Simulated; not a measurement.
**Zn: single points about a listed cell**

A set of self-consistent runs on Zn under further strains and shifts, swapped elements, distortions that keep the symmetry, other functionals, to map its energy surface near the listed cell.

Program: an electronic-structure code. Level of theory: DFT PBE, scalar-relativistic, plane waves, PAW. These are calculated values, not measurements.

### Step 1. The structure to begin with

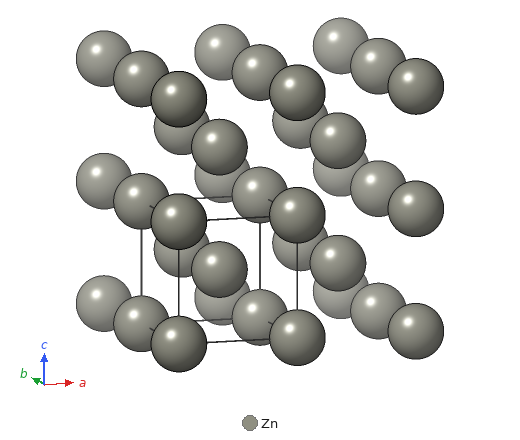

Start, viewed slightly off an axis; zinc grey. 2×2×2 cells are drawn. Atoms on the faces are drawn again on the opposite ones. The cell drawn here is the conventional one.

As a file:

```cif
data_structure
_symmetry_space_group_name_H-M 'P 1'
_symmetry_Int_Tables_number 1
_cell_length_a 2.7177
_cell_length_b 2.7177
_cell_length_c 2.7177
_cell_angle_alpha 109.471
_cell_angle_beta 109.471
_cell_angle_gamma 109.471
_cell_volume 15.45
loop_
_atom_site_label
_atom_site_type_symbol
_atom_site_fract_x
_atom_site_fract_y
_atom_site_fract_z
_atom_site_occupancy
Zn1 Zn 0.00000 0.00000 0.00000 1
```

The structure comes from the Materials Project (structure only).

### Step 2. Another functional, on a distorted cell: LDA

What differs from the listed cell: strain xx, yy, zz, yz, xz, xy = +4.5, +4.5, +4.5, +0.0, +0.0, +0.0 %.

Contents of input.yaml:

```yaml
crystal:
  lattice:
    - [-1.6391729539, 1.6391729539, 1.6391729539]
    - [1.6391729539, -1.6391729539, 1.6391729539]
    - [1.6391729539, 1.6391729539, -1.6391729539]
  atoms:
    - { symbol: Zn, position: [0.0, 0.0, 0.0] }
basis:
  ecutwfc: 420
kpoints:
  mp_grid: { grid: [18, 18, 18] }
hamiltonian:
  xc: lda
scf:
  occupations: { method: gaussian, width: 0.1 }
output:
  forces: true
  stress: true
  eigenvalues: true
```

Started as:

```
$ dft run input.yaml --threads 1 --pin off --max-ram 1331MiB --backend cpu --events-out ev --progress --plain --runs-dir out
```

Output, shortened:

```text
Warning: RAYON_NUM_THREADS=1 ignored (pool sized by the plan → 1); use --threads N
[...]
Pseudopotentials: kind: paw
Pseudopotential: Zn, paw, valence charge 12, recommended cutoff 420 eV (normal), Zn.paw
Functional definition: SPW92
[...]
Crystal: 1 atoms, lattice volume = 17.617 Å³
Basis set: ecut = 420 eV, 369 PW (Γ)
Bands: 10, of which v1, the nominal top of the filled ones, is band 6 counted from 1 (5 counted from 0)
Symmetry: 48 space group operations
Space group: Im-3m (ITA 229), of the structure as read, at distance tolerance 2.6e-5 Å
k-points: 195 of 5832
[...]
SCF iter   1: F=—  HF=-3245.959051 eV  |F-HF|=—  |Δ(HF+E_count)|=         —  Δρ=3.63e-3  dr2=1.48e-3  ethr=1.77e-3  ⟨swp⟩=4.9  Hψ=12426  notcnv=0
[...]
SCF iter   6: F=-3245.958536 eV  HF=-3245.958536 eV  |F-HF|=5.86e-9  |Δ(HF+E_count)|=   5.36e-8  Δρ=7.44e-6  dr2=6.00e-9  ethr=8.33e-10  ⟨swp⟩=4.3  Hψ=6823  notcnv=0
[...]
SCF converged after 6 iterations
Free energy (F): -3245.958536 eV
[...]
E sigma→0 (E₀):  -3245.957501 eV
Entropy (-TS):   -0.002070 eV (-2.070 meV/atom)
Fermi energy:    8.548938 eV
[...]
--- Forces (eV/Å), atoms counted from 1 ---
  atom   1  Zn    -0.00000000    -0.00000000    -0.00000000
[...]
--- Stress (GPa, compression-positive) ---
      -11.934271      -0.000000       0.000000
       -0.000000     -11.934271       0.000000
       -0.000000      -0.000000     -11.934271
  P = ⅓ Tr σ = -11.9343 GPa (-119.343 kbar)
--- Band table (eV; the first three rows and the last of 195) ---
  k-point 0: bands = ["-0.6768", "1.1979", "1.1979", "1.1979", "1.5954", "1.5954", "25.3518", "25.3518", "25.3518", "28.1313"]
[...]
```

Run time: 3.2 s. Hardware: 1 thread of an x86-64 CPU, shared host; peak memory 0.33 GiB.

### Step 3. Substitution of an element: Zn → Mg, first probe

The change: Mg takes all sites of Zn, and lengths are scaled by 1.093 as a first guess of the size; strain xx, yy, zz, yz, xz, xy = -0.1, -0.1, -0.1, +0.0, +0.0, +0.0 %.

Contents of input.yaml:

```yaml
crystal:
  lattice:
    - [-1.7141593156, 1.7141593156, 1.7141593156]
    - [1.7141593156, -1.7141593156, 1.7141593156]
    - [1.7141593156, 1.7141593156, -1.7141593156]
  atoms:
    - { symbol: Mg, position: [0.0, 0.0, 0.0] }
basis:
  ecutwfc: 420
kpoints:
  mp_grid: { grid: [8, 8, 8] }
hamiltonian:
  xc: pbe
scf:
  occupations: { method: gaussian, width: 0.1 }
output:
  forces: true
  stress: true
  eigenvalues: true
```

Started as:

```
$ dft run input.yaml --threads 1 --pin off --max-ram 1331MiB --backend cpu --events-out ev --progress --plain --runs-dir out
```

Output, shortened:

```text
Warning: RAYON_NUM_THREADS=1 ignored (pool sized by the plan → 1); use --threads N
[...]
[... 1 set-up line as earlier in the session ...]
Pseudopotential: Mg, paw, valence charge 10, recommended cutoff 420 eV (normal), Mg.paw
Functional definition: PBE
[...]
Crystal: 1 atoms, lattice volume = 20.147 Å³
Basis set: ecut = 420 eV, 381 PW (Γ), exchange–correlation on 40×40×40 points (8 copies of the dense FFT grid, shifted against one another)
Bands: 9, of which v1, the nominal top of the filled ones, is band 5 counted from 1 (4 counted from 0)
[... 1 set-up line as earlier in the session ...]
Space group: Im-3m (ITA 229), of the structure as read, at distance tolerance 2.7e-5 Å
k-points: 29 of 512
[...]
SCF iter   1: F=—  HF=-1923.724698 eV  |F-HF|=—  |Δ(HF+E_count)|=         —  Δρ=4.30e-4  dr2=3.19e-5  ethr=1.77e-3  ⟨swp⟩=5.5  Hψ=1820  notcnv=0
[...]
SCF iter   6: F=-1923.724726 eV  HF=-1923.724726 eV  |F-HF|=1.59e-12  |Δ(HF+E_count)|=  7.96e-12  Δρ=1.11e-7  dr2=5.97e-13  ethr=1.00e-12  ⟨swp⟩=1.6  Hψ=692  notcnv=0
[...]
SCF converged after 6 iterations
Free energy (F): -1923.724726 eV
[...]
E sigma→0 (E₀):  -1923.723515 eV
Entropy (-TS):   -0.002423 eV (-2.423 meV/atom)
Fermi energy:    6.667574 eV
[...]
--- Forces (eV/Å), atoms counted from 1 ---
  atom   1  Mg     0.00000000     0.00000000    -0.00000000
[...]
--- Stress (GPa, compression-positive) ---
        5.676146       0.000000      -0.000000
        0.000000       5.676146      -0.000000
       -0.000000       0.000000       5.676146
  P = ⅓ Tr σ = 5.6761 GPa (56.761 kbar)
--- Band table (eV; the first three rows and the last of 29) ---
  k-point 0: bands = ["-69.0709", "-35.7954", "-35.7954", "-35.7954", "-0.7200", "20.7157", "20.7157", "20.7157", "22.8713"]
[...]
```

Run time: 0.94 s. Hardware: 1 thread of an x86-64 CPU, shared host; peak memory 0.26 GiB.

### Step 4. One element swapped: Zn → Mg

input.yaml: that of step 3 with these lines changed.

```diff
@@ -10,3 +10,3 @@
 kpoints:
-  mp_grid: { grid: [8, 8, 8] }
+  mp_grid: { grid: [18, 18, 18] }
 hamiltonian:
```

Started as:

```
$ dft run input.yaml --threads 1 --pin off --max-ram 1331MiB --backend cpu --events-out ev --progress --plain --runs-dir out
```

Output, shortened:

```text
Warning: RAYON_NUM_THREADS=1 ignored (pool sized by the plan → 1); use --threads N
[...]
[... 3 set-up lines as earlier in the session ...]
[...]
Crystal: 1 atoms, lattice volume = 20.147 Å³
Basis set: ecut = 420 eV, 381 PW (Γ), exchange–correlation on 40×40×40 points (8 copies of the dense FFT grid, shifted against one another)
Bands: 9, of which v1, the nominal top of the filled ones, is band 5 counted from 1 (4 counted from 0)
[... 2 set-up lines as earlier in the session ...]
k-points: 195 of 5832
[...]
SCF iter   1: F=—  HF=-1923.728978 eV  |F-HF|=—  |Δ(HF+E_count)|=         —  Δρ=2.74e-4  dr2=3.84e-6  ethr=1.77e-3  ⟨swp⟩=5.4  Hψ=12255  notcnv=0
[...]
SCF iter   6: F=-1923.729032 eV  HF=-1923.729032 eV  |F-HF|=1.82e-12  |Δ(HF+E_count)|=  3.27e-10  Δρ=1.05e-7  dr2=5.70e-13  ethr=2.72e-12  ⟨swp⟩=1.8  Hψ=5344  notcnv=0
[...]
SCF converged after 6 iterations
Free energy (F): -1923.729032 eV
[...]
E sigma→0 (E₀):  -1923.727990 eV
Entropy (-TS):   -0.002085 eV (-2.085 meV/atom)
Fermi energy:    6.818120 eV
[...]
--- Forces (eV/Å), atoms counted from 1 ---
  atom   1  Mg     0.00000000     0.00000000    -0.00000000
[...]
--- Stress (GPa, compression-positive) ---
        5.908053      -0.000000       0.000000
       -0.000000       5.908053      -0.000000
       -0.000000       0.000000       5.908053
  P = ⅓ Tr σ = 5.9081 GPa (59.081 kbar)
--- Band table (eV; the first three rows and the last of 195) ---
  k-point 0: bands = ["-69.0616", "-35.7865", "-35.7865", "-35.7865", "-0.7199", "20.7157", "20.7157", "20.7157", "22.8721"]
[...]
```

Run time: 2.6 s. Hardware: 1 thread of an x86-64 CPU, shared host; peak memory 0.31 GiB.

### Step 5. A change within a subgroup

The change: strain xx, yy, zz, yz, xz, xy = +4.3, +4.3, +4.3, +1.0, -1.0, -1.0 %.

Contents of input.yaml:

```yaml
crystal:
  lattice:
    - [-1.6678706406, 1.6678706406, 1.6678706406]
    - [1.6364899006, -1.6364899006, 1.6051091606]
    - [1.6364899006, 1.6051091606, -1.6364899006]
  atoms:
    - { symbol: Zn, position: [0.0, 0.0, 0.0] }
basis:
  ecutwfc: 420
kpoints:
  mp_grid: { grid: [15, 15, 15] }
hamiltonian:
  xc: pbe
scf:
  occupations: { method: gaussian, width: 0.1 }
output:
  forces: true
  stress: true
  eigenvalues: true
```

Started as:

```
$ dft run input.yaml --threads 1 --pin off --max-ram 1331MiB --backend cpu --events-out ev --progress --plain --runs-dir out
```

Output, shortened:

```text
Warning: RAYON_NUM_THREADS=1 ignored (pool sized by the plan → 1); use --threads N
[...]
[... 3 set-up lines as earlier in the session ...]
[...]
Crystal: 1 atoms, lattice volume = 17.526 Å³
Basis set: ecut = 420 eV, 345 PW (Γ), exchange–correlation on 40×40×40 points (8 copies of the dense FFT grid, shifted against one another)
Bands: 10, of which v1, the nominal top of the filled ones, is band 6 counted from 1 (5 counted from 0)
Symmetry: 12 space group operations
Space group: R-3m (ITA 166), of the structure as read, at distance tolerance 2.6e-5 Å
k-points: 344 of 3375
[...]
SCF iter   1: F=—  HF=-3318.900229 eV  |F-HF|=—  |Δ(HF+E_count)|=         —  Δρ=3.28e-3  dr2=1.24e-3  ethr=1.77e-3  ⟨swp⟩=4.9  Hψ=21995  notcnv=0
[...]
SCF iter   7: F=-3318.899774 eV  HF=-3318.899774 eV  |F-HF|=3.38e-8  |Δ(HF+E_count)|=   4.81e-8  Δρ=1.77e-5  dr2=3.28e-8  ethr=8.33e-10  ⟨swp⟩=4.2  Hψ=11246  notcnv=0
[...]
SCF converged after 7 iterations
Free energy (F): -3318.899774 eV
[...]
E sigma→0 (E₀):  -3318.898832 eV
Entropy (-TS):   -0.001885 eV (-1.885 meV/atom)
Fermi energy:    9.069998 eV
[...]
--- Forces (eV/Å), atoms counted from 1 ---
  atom   1  Zn     0.00000000     0.00000000    -0.00000000
[...]
--- Stress (GPa, compression-positive) ---
       -5.814989      -0.381960      -0.381960
       -0.381960      -5.814989       0.381960
       -0.381960       0.381960      -5.814989
  P = ⅓ Tr σ = -5.8150 GPa (-58.150 kbar)
--- Band table (eV; the first three rows and the last of 344) ---
  k-point 0: bands = ["-0.2450", "1.6814", "1.6814", "1.7548", "2.1054", "2.1054", "25.6115", "26.2502", "26.2502", "28.4345"]
[...]
```

Wall time 5 s (1 thread of an x86-64 CPU, shared host); peak memory 0.36 GiB.

### Step 6. A distortion that keeps the symmetry

Against the listed cell: strain xx, yy, zz, yz, xz, xy = -1.3, -1.3, -1.3, +0.0, +0.0, +0.0 %.

Contents of input.yaml:

```yaml
crystal:
  lattice:
    - [-1.5485296864, 1.5485296864, 1.5485296864]
    - [1.5485296864, -1.5485296864, 1.5485296864]
    - [1.5485296864, 1.5485296864, -1.5485296864]
  atoms:
    - { symbol: Zn, position: [0.0, 0.0, 0.0] }
basis:
  ecutwfc: 420
kpoints:
  mp_grid: { grid: [18, 18, 18] }
hamiltonian:
  xc: pbe
scf:
  occupations: { method: gaussian, width: 0.1 }
output:
  forces: true
  stress: true
  eigenvalues: true
```

Started as:

```
$ dft run input.yaml --threads 1 --pin off --max-ram 1331MiB --backend cpu --events-out ev --progress --plain --runs-dir out
```

Output, shortened:

```text
Warning: RAYON_NUM_THREADS=1 ignored (pool sized by the plan → 1); use --threads N
[...]
[... 3 set-up lines as earlier in the session ...]
[...]
Crystal: 1 atoms, lattice volume = 14.853 Å³
Basis set: ecut = 420 eV, 321 PW (Γ), exchange–correlation on 36×36×36 points (8 copies of the dense FFT grid, shifted against one another)
Bands: 10, of which v1, the nominal top of the filled ones, is band 6 counted from 1 (5 counted from 0)
[... 1 set-up line as earlier in the session ...]
Space group: Im-3m (ITA 229), of the structure as read, at distance tolerance 2.5e-5 Å
k-points: 195 of 5832
[...]
SCF iter   1: F=—  HF=-3318.941187 eV  |F-HF|=—  |Δ(HF+E_count)|=         —  Δρ=3.06e-3  dr2=8.08e-4  ethr=1.77e-3  ⟨swp⟩=4.8  Hψ=12545  notcnv=0
[...]
SCF iter   6: F=-3318.940931 eV  HF=-3318.940931 eV  |F-HF|=1.78e-8  |Δ(HF+E_count)|=   1.98e-8  Δρ=1.43e-5  dr2=1.64e-8  ethr=1.53e-10  ⟨swp⟩=2.6  Hψ=6427  notcnv=0
[...]
SCF converged after 6 iterations
Free energy (F): -3318.940931 eV
[...]
E sigma→0 (E₀):  -3318.940254 eV
Entropy (-TS):   -0.001353 eV (-1.353 meV/atom)
Fermi energy:    11.517405 eV
[...]
--- Forces (eV/Å), atoms counted from 1 ---
  atom   1  Zn     0.00000000    -0.00000000    -0.00000000
[...]
--- Stress (GPa, compression-positive) ---
        2.462692       0.000000      -0.000000
       -0.000000       2.462692      -0.000000
       -0.000000       0.000000       2.462692
  P = ⅓ Tr σ = 2.4627 GPa (24.627 kbar)
--- Band table (eV; the first three rows and the last of 195) ---
  k-point 0: bands = ["0.8399", "3.6589", "3.6589", "3.6589", "4.1934", "4.1934", "31.1015", "31.1015", "31.1015", "32.1679"]
[...]
```

Wall time 3 s (1 thread of an x86-64 CPU, shared host); peak memory 0.32 GiB.

(Part 1 of 2 ends here.)
